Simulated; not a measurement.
# Run report: Mn3InC, single-point calculation

Mn3InC (Pm-3m, 5 atoms in the cell), computed with DFT PBE, scalar-relativistic, plane waves, PAW, spin-polarised.

The structure derives from a Materials Project entry. Figures and captions count atoms from 1; the log counts them from 0 in places.

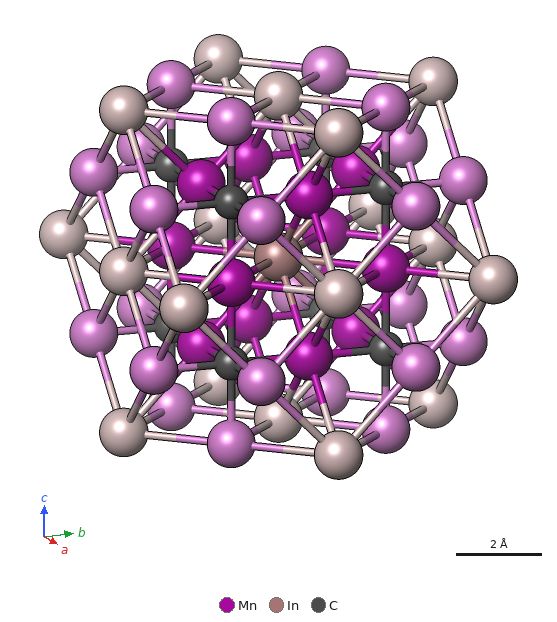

**Figure 1.** The input geometry (ball-and-stick view of the cell of the calculation, seen slightly off an axis; neighbours outside the cell are drawn fainter).

**The input**
```yaml
crystal:
  lattice:
    - [3.948665, 0.0, 0.0]
    - [0.0, 3.948665, 0.0]
    - [0.0, 0.0, 3.948665]
  atoms:
    - { symbol: Mn, position: [0.5, 0.0, 0.0], spin: 3.5 }
    - { symbol: Mn, position: [0.0, 0.0, 0.5], spin: 3.5 }
    - { symbol: Mn, position: [0.0, 0.5, 0.0], spin: 3.5 }
    - { symbol: In, position: [0.5, 0.5, 0.5] }
    - { symbol: C, position: [0.0, 0.0, 0.0] }
basis:
  ecutwfc: 420
  ecutrho_ratio: 4
kpoints:
  mp_grid: { grid: [10, 10, 10] }
hamiltonian:
  xc: pbe
scf:
  occupations: { method: gaussian, width: 0.05 }
output:
  forces: true
  stress: true
  eigenvalues: true
  populations: true
magnetization:
  spin_polarized: true
```

Machine: 2 threads of Intel Xeon @ 2.50GHz (Skylake/Cascade Lake), 192 GiB of memory available, shared host.

Command:
```bash
dft run input.yaml --threads 2 --pin off --max-ram 5120MiB --backend cpu --events-out ev --progress --plain --runs-dir out
```

**Output**
```
Engine: dft, x86_64-unknown-linux-gnu
Pseudopotentials: kind: paw
Pseudopotential: Mn, paw, valence charge 15, recommended cutoff 420 eV (normal), Mn.paw
Pseudopotential: In, paw, valence charge 13, recommended cutoff 420 eV (normal), In.paw
Pseudopotential: C, paw, valence charge 4, recommended cutoff 420 eV (normal), C.paw
Functional definition: PBE
  parameter kappa = 0.804
  parameter beta = 0.06672455060314922
  exchange = pbe_x(kappa = kappa, mu = beta*pi^2/3)
  correlation = pbe_c(beta = beta)
Crystal: 5 atoms, lattice volume = 61.567 Å³
Basis set: ecut = 420 eV, 1213 PW (Γ), exchange–correlation on 54×54×54 points (8 copies of the dense FFT grid, shifted against one another)
Bands: 44, of which v1, the nominal top of the filled ones, is band 31 counted from 1 (30 counted from 0)
Symmetry: 48 space group operations
Space group: Pm-3m (ITA 221), of the structure as read, at distance tolerance 3.9e-5 Å
Magnetic group: BNS 221.92 (UNI 1594), of the structure as read, at distance tolerance 3.9e-5 Å
k-points: 56 of 1000
Non-local potential: Mn, projectors of the file, l = 0: 3, l = 1: 2, l = 2: 3, l = 3: 1
Non-local potential: In, projectors of the file, l = 0: 2, l = 1: 2, l = 2: 2, l = 3: 2
Non-local potential: C, projectors of the file, l = 0: 2, l = 1: 2, l = 2: 1
PAW form: soft (Blöchl's): semilocal exchange-correlation on the pseudo side does not see the compensation charge
PAW one-centre angular grid: Mn, 590 points (default); XC on 64 Gauss nodes
PAW one-centre angular grid: In, 590 points (default); XC on 64 Gauss nodes
PAW one-centre angular grid: C, 110 points (default); XC on 64 Gauss nodes
Initial density: superposition of atomic densities (chi_scale 0.1, normalization cell, long waves kept (reshape's long-wave potential 0.01 eV rms))
Starting moments: Σ|m| = 10.5 μB on 3 of 5 sites
Initial wavefunctions: pseudopotential atomic-orbital guess
Functional: x = pbe(κ = 0.804, μ = 0.2195149727645171), c = pbe(β = 0.06672455060314922)
SCF iter   1: F=—  HF=-17545.377760 eV  |F-HF|=—  |Δ(HF+E_count)|=         —  Δρ=1.30e-1 (↑1.30e-1 ↓8.52e-2)  dr2=5.61e0  dr2_m=5.84e0  M=5.839 μB ∫|m|=6.381 μB  β_m=0.30  ethr=3.10e-3  ⟨swp⟩=6.3  Hψ=16746  notcnv=0  defer=4
Mixer restart at iter 1: flushing history
preconditioner: auto → Kerker (q_TF=auto, 2.731 Å⁻¹)  [metal: Δε(μ)=0.006 eV  Ē_g=10.561 eV  σ=0.050 eV  W_gap=0.07  n_scr=18 (ndim 8)  ℏωp=29.2 eV  f_vac=0.000  D(μ)=5.78/eV (n_scr^D=80)]
spin=Collinear: Kerker preconditioning applied to the charge; magnetization (m = ρ↑ − ρ↓) channel mixes plain (no charge-response kernel on spin).
SCF iter   2: F=—  HF=-17542.988474 eV  |F-HF|=—  |Δ(HF+E_count)|=    2.39e0  Δρ=2.87e-2 (↑2.42e-2 ↓2.87e-2)  dr2=1.88e0  dr2_m=1.63e-1  M=7.911 μB ∫|m|=8.474 μB  β_m=0.33  ethr=3.10e-3  ⟨swp⟩=2.2  Hψ=6971  notcnv=0  defer=445
SCF iter   3: F=—  HF=-17543.980153 eV  |F-HF|=—  |Δ(HF+E_count)|=         —  Δρ=4.73e-2 (↑3.74e-2 ↓4.73e-2)  dr2=7.41e-1  dr2_m=9.43e-1  M=6.626 μB ∫|m|=7.317 μB  β_m=0.33  ethr=3.03e-3  ⟨swp⟩=2.0  Hψ=5875  notcnv=0  defer=443
Mixer restart at iter 3: flushing history
SCF iter   4: F=—  HF=-17544.512976 eV  |F-HF|=—  |Δ(HF+E_count)|=   5.33e-1  Δρ=4.12e-2 (↑2.95e-2 ↓4.12e-2)  dr2=5.24e-1  dr2_m=6.61e-1  M=6.356 μB ∫|m|=7.086 μB  β_m=0.47  ethr=1.20e-3  ⟨swp⟩=2.0  Hψ=6711  notcnv=0  defer=449
SCF iter   5: F=—  HF=-17545.209941 eV  |F-HF|=—  |Δ(HF+E_count)|=   6.97e-1  Δρ=7.40e-3 (↑7.40e-3 ↓5.33e-3)  dr2=1.05e-1  dr2_m=1.11e-2  M=6.034 μB ∫|m|=6.785 μB  β_m=0.60  ethr=8.46e-4  ⟨swp⟩=3.0  Hψ=8074  notcnv=0  defer=446
SCF iter   6: F=—  HF=-17545.165427 eV  |F-HF|=—  |Δ(HF+E_count)|=         —  Δρ=4.91e-3 (↑4.91e-3 ↓3.27e-3)  dr2=3.87e-2  dr2_m=6.39e-3  M=6.034 μB ∫|m|=6.796 μB  β_m=0.60  ethr=1.69e-4  ⟨swp⟩=2.2  Hψ=7022  notcnv=0  defer=456
Mixer restart at iter 6: flushing history
SCF iter   7: F=—  HF=-17545.158550 eV  |F-HF|=—  |Δ(HF+E_count)|=   6.88e-3  Δρ=2.26e-3 (↑2.06e-3 ↓2.26e-3)  dr2=1.23e-2  dr2_m=2.50e-4  M=6.016 μB ∫|m|=6.771 μB  β_m=0.73  ethr=6.25e-5  ⟨swp⟩=2.0  Hψ=5843  notcnv=0  defer=456
SCF iter   8: F=—  HF=-17545.160207 eV  |F-HF|=—  |Δ(HF+E_count)|=   1.66e-3  Δρ=1.25e-3 (↑1.25e-3 ↓6.97e-4)  dr2=2.79e-3  dr2_m=3.03e-4  M=6.028 μB ∫|m|=6.788 μB  β_m=0.71  ethr=1.98e-5  ⟨swp⟩=2.5  Hψ=8270  notcnv=0  defer=456
SCF iter   9: F=—  HF=-17545.159927 eV  |F-HF|=—  |Δ(HF+E_count)|=   2.80e-4  Δρ=8.50e-4 (↑8.50e-4 ↓3.41e-4)  dr2=6.60e-4  dr2_m=5.38e-5  M=6.017 μB ∫|m|=6.775 μB  β_m=0.80  ethr=4.51e-6  ⟨swp⟩=2.0  Hψ=6606  notcnv=0  defer=456
SCF iter  10: F=—  HF=-17545.159898 eV  |F-HF|=—  |Δ(HF+E_count)|=   2.95e-5  Δρ=2.04e-4 (↑2.04e-4 ↓9.36e-5)  dr2=2.82e-5  dr2_m=3.38e-6  M=6.022 μB ∫|m|=6.782 μB  β_m=0.90  ethr=1.06e-6  ⟨swp⟩=2.3  Hψ=6964  notcnv=0  defer=456
SCF iter  11: F=—  HF=-17545.159986 eV  |F-HF|=—  |Δ(HF+E_count)|=   8.87e-5  Δρ=6.58e-5 (↑6.58e-5 ↓2.77e-5)  dr2=2.49e-6  dr2_m=6.31e-7  M=6.022 μB ∫|m|=6.782 μB  β_m=0.95  ethr=4.55e-8  ⟨swp⟩=2.0  Hψ=6512  notcnv=0  defer=456
SCF iter  12: F=—  HF=-17545.159985 eV  |F-HF|=—  |Δ(HF+E_count)|=   8.30e-7  Δρ=1.29e-5 (↑1.29e-5 ↓1.20e-5)  dr2=3.46e-7  dr2_m=1.35e-9  M=6.021 μB ∫|m|=6.781 μB  β_m=0.98  ethr=4.01e-9  ⟨swp⟩=2.0  Hψ=6525  notcnv=0  defer=456
SCF iter  13: F=—  HF=-17545.159985 eV  |F-HF|=—  |Δ(HF+E_count)|=   1.05e-7  Δρ=4.42e-6 (↑2.35e-6 ↓4.42e-6)  dr2=2.93e-8  dr2_m=1.00e-9  M=6.021 μB ∫|m|=6.782 μB  β_m=0.99  ethr=5.58e-10  ⟨swp⟩=2.0  Hψ=6388  notcnv=0  defer=456
SCF iter  14: F=-17545.159985 eV  HF=-17545.159985 eV  |F-HF|=1.79e-9  |Δ(HF+E_count)|=   1.25e-9  Δρ=1.07e-6 (↑9.61e-7 ↓1.07e-6)  dr2=2.26e-9  dr2_m=4.87e-12  M=6.021 μB ∫|m|=6.782 μB  ethr=4.73e-11  ⟨swp⟩=8.0  Hψ=19770  notcnv=0
SCF 1 converged in 14 iterations: F = -17545.159985 eV  dr2 = 2.26e-9
  greatest PAW one-centre occupation: 1.001 electrons in one spin orbital (limit 2), on the Mn atom at site 1 (counted from 0), in its partial waves of l = 1
```

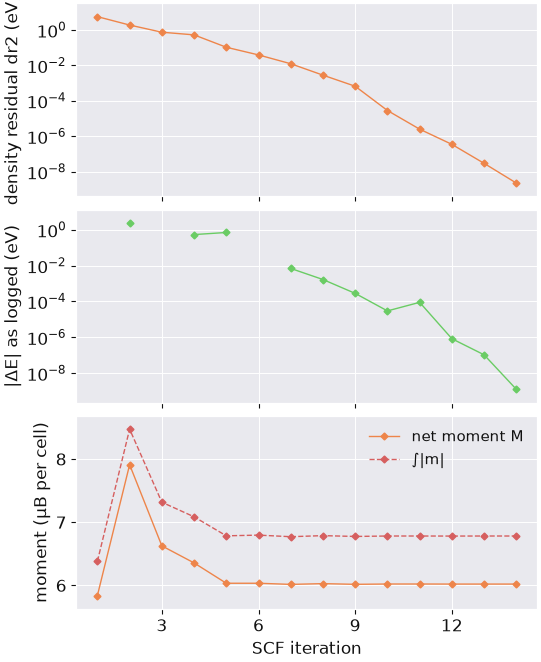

**Figure 2.** Convergence of the self-consistent field: density residual dr2, size of the energy change and magnetic moment against the SCF iteration. The residual falls at every step. The net moment goes from 5.8 to 6.0 μB per cell, with excursions between 5.8 and 7.9 on the way.

```
SCF converged after 14 iterations
Magnetization: 6.0215 μB (34.0107 up, 27.9893 down)
Absolute magnetization: 6.7831 μB (∫|ρ↑−ρ↓|, with the PAW one-centre terms)
Spin contamination: 0.1237 ħ² per cell (⟨S²⟩ above its minimum at these occupations)
Per-site moments (μB) at R_I (Å): [(1.8538732295700981, 0.81441215625), (1.8538732295700975, 0.81441215625), (1.853873229570098, 0.81441215625), (-0.085273600659746, 1.1517527167302664), (-0.1720074036100956, 0.81441215625)]
Free energy (F): -17545.159985 eV
Harris-Foulkes:  -17545.159985 eV  (|F-HF|=1.79e-9)
Internal energy: -17545.152677 eV  (E = F + TS)
E sigma→0 (E₀):  -17545.156331 eV
Entropy (-TS):   -0.007308 eV (-1.462 meV/atom)
Fermi energy:    16.526714 eV
--- Per-component energies (eV) ---
  E_band       = -555.951802
  E_kinetic    = 1255.722258
  E_local      = -6509.799258  (includes V_loc(G=0)·N_el)
  E_nonlocal   = 1119.065888
  E_hartree    = 2694.267566
  E_xc         = -607.677942
  E_vxc        = -600.087066  (∫ρ·V_xc dr)
  E_paw        = -8155.959261  (= ΣΔE_a)
  E_vpaw       = -1209.392537  (= ΣTr[D̂ρ^β])
  E_aug_tail   = 0.000005  (compensation charges beyond the density's cutoff)
  E_ewald      = -7340.771933
  E_smearing   = -0.007308  (= −TS)
  E_closure    = 0.000000  (closes the sum)
  Σ components = -17545.159985   (vs F -17545.159985, Δ=0.00e0)
--- Forces (eV/Å), atoms counted from 1 ---
  atom   1  Mn     0.00000000    -0.00000000     0.00000000
  atom   2  Mn     0.00000000    -0.00000000    -0.00000000
  atom   3  Mn     0.00000000    -0.00000000    -0.00000000
  atom   4  In     0.00000000    -0.00000000    -0.00000000
  atom   5  C     -0.00000000     0.00000000     0.00000000
  max |Σ_I F_I| component: 1.30e-28 eV/Å
--- Stress (GPa, compression-positive) ---
       -1.065687       0.000000       0.000000
        0.000000      -1.065687       0.000000
        0.000000      -0.000000      -1.065687
  P = ⅓ Tr σ = -1.0657 GPa (-10.657 kbar)
--- Band table (eV; the first three rows and the last of 112) ---
  k-point 0 ↑: bands = ["-63.7132", "-63.6770", "-63.6770", "-32.5470", "-32.5470", "-32.5470", "-32.4464", "-32.4464", "-32.4464", "-32.3833", "-32.3833", "-32.3833", "2.0179", "2.0179", "2.0760", "2.0760", "2.0760", "3.3650", "8.3160", "13.2462", "13.2462", "13.2462", "13.3435", "13.3435", "13.3435", "13.4992", "13.4992", "15.1891", "15.1891", "15.1891", "15.4789", "15.4789", "16.3545", "16.5312", "16.5312", "16.5312", "19.5204", "19.6628", "19.6628", "19.6628", "22.5730", "22.5730", "26.8065", "26.8065"]
  k-point 1 ↑: bands = ["-63.7124", "-63.6778", "-63.6770", "-32.5447", "-32.5447", "-32.5432", "-32.4470", "-32.4470", "-32.4465", "-32.3874", "-32.3850", "-32.3850", "2.0207", "2.0290", "2.0766", "2.0766", "2.0769", "3.4339", "8.3669", "12.8487", "13.0773", "13.0773", "13.2608", "13.4372", "13.4372", "13.5590", "13.5822", "15.1651", "15.1985", "15.1985", "15.4714", "15.4774", "16.3078", "16.5313", "16.5877", "16.5877", "19.2226", "19.7828", "19.7828", "19.9060", "22.5921", "23.0074", "26.4350", "26.5903"]
  k-point 2 ↑: bands = ["-63.7102", "-63.6800", "-63.6770", "-32.5384", "-32.5384", "-32.5321", "-32.4489", "-32.4489", "-32.4470", "-32.3995", "-32.3895", "-32.3895", "2.0281", "2.0580", "2.0780", "2.0780", "2.0792", "3.6272", "8.4930", "12.0748", "12.8532", "12.8532", "13.3010", "13.4140", "13.4672", "13.4672", "13.7307", "15.1007", "15.2128", "15.2128", "15.2788", "15.4710", "16.1723", "16.5316", "16.7593", "16.7593", "19.1199", "20.0196", "20.0914", "20.0914", "22.6548", "24.0586", "25.6227", "26.0902"]
  k-point 55 ↓: bands = ["-61.3973", "-61.3973", "-61.3973", "-30.7148", "-30.4523", "-30.4523", "-30.1306", "-30.1306", "-30.1306", "-29.9832", "-29.9832", "-29.9832", "1.9862", "1.9862", "1.9862", "2.1633", "2.1633", "5.8285", "10.3976", "10.3976", "10.3976", "10.8197", "14.2980", "14.2980", "14.2980", "16.2091", "16.2091", "16.2091", "16.3075", "16.3075", "16.3075", "17.9180", "17.9180", "18.3803", "18.3803", "18.3803", "20.0944", "20.2583", "20.2583", "20.2583", "26.9993", "26.9993", "26.9993", "27.2026"]
--- Löwdin populations: 5 sites ---
  site symbol       q [e]    m [muB]
     0     Mn     14.4022     2.2052
     1     Mn     14.4022     2.2052
     2     Mn     14.4022     2.2052
     3     In     13.6861    -0.3013
     4      C      4.7842    -0.2778
  spilling = 0.005213 (of n_electrons = 62.000000)
```

**File populations.tsv**
```
# site	symbol	l	j	q_up	q_dn
# orbitals = lowdin
# n_electrons = 62.000000
# spilling = 0.005213
0	Mn	0_3S	-	0.998071	0.998315
0	Mn	0_4S	-	0.222176	0.207580
0	Mn	1_3P	-	2.995485	2.996117
0	Mn	2_3D	-	4.087972	1.896460
1	Mn	0_3S	-	0.998071	0.998315
1	Mn	0_4S	-	0.222176	0.207580
1	Mn	1_3P	-	2.995485	2.996117
1	Mn	2_3D	-	4.087972	1.896460
2	Mn	0_3S	-	0.998071	0.998315
2	Mn	0_4S	-	0.222176	0.207580
2	Mn	1_3P	-	2.995485	2.996117
2	Mn	2_3D	-	4.087972	1.896460
3	In	0_5S	-	0.587428	0.633614
3	In	1_5P	-	1.111881	1.376233
3	In	2_4D	-	4.993092	4.983868
4	C	0_2S	-	0.684686	0.704773
4	C	1_2P	-	1.568493	1.826200
```

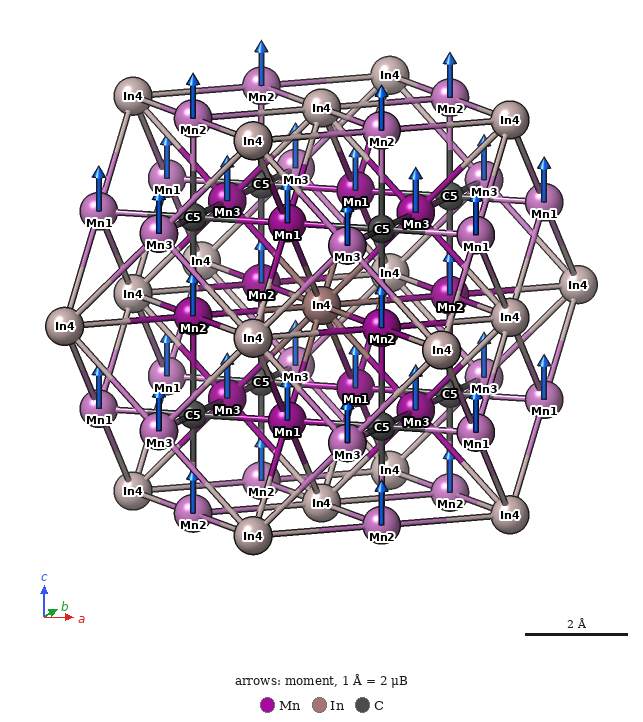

**Figure 3.** Magnetic moments of the sites as blue arrows (ball-and-stick view of the cell of the calculation, seen slightly off an axis; neighbours outside the cell are drawn fainter; atoms are numbered from 1 in the order of the input); small moments hardly show. The run is collinear, so the axis drawn is arbitrary. Site moments: all 3 Mn atoms (1.85 μB); C5 (−0.17 μB); In4 (−0.09 μB). They are counted near the atoms and needn't add up to the moment of the cell.

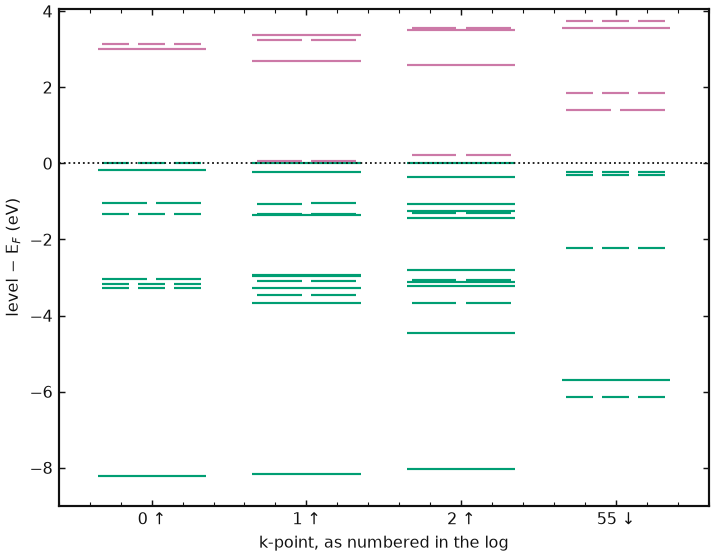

**Figure 4.** Kohn–Sham levels near the Fermi level (dotted) at the few k-points that the log prints; levels within 0.02 eV of each other stand side by side. The system is metallic on the full mesh.

**Summary**

- outcome: converged
- space group (tolerance 0.01 Å): Pm-3m (221)
- electrons treated: 62
- free energy: −17545.1600 eV
- Fermi energy: 16.527 eV
- gap on the k-point mesh: none (metallic)
- net moment of the cell: 6.02 μB
- integrated absolute moment: 6.78 μB
- pressure: −1.07 GPa
- largest force (length of the vector): under 0.001 eV/Å
- wall time: 22 s (CPU time 40 s)
- peak memory: 0.62 GiB
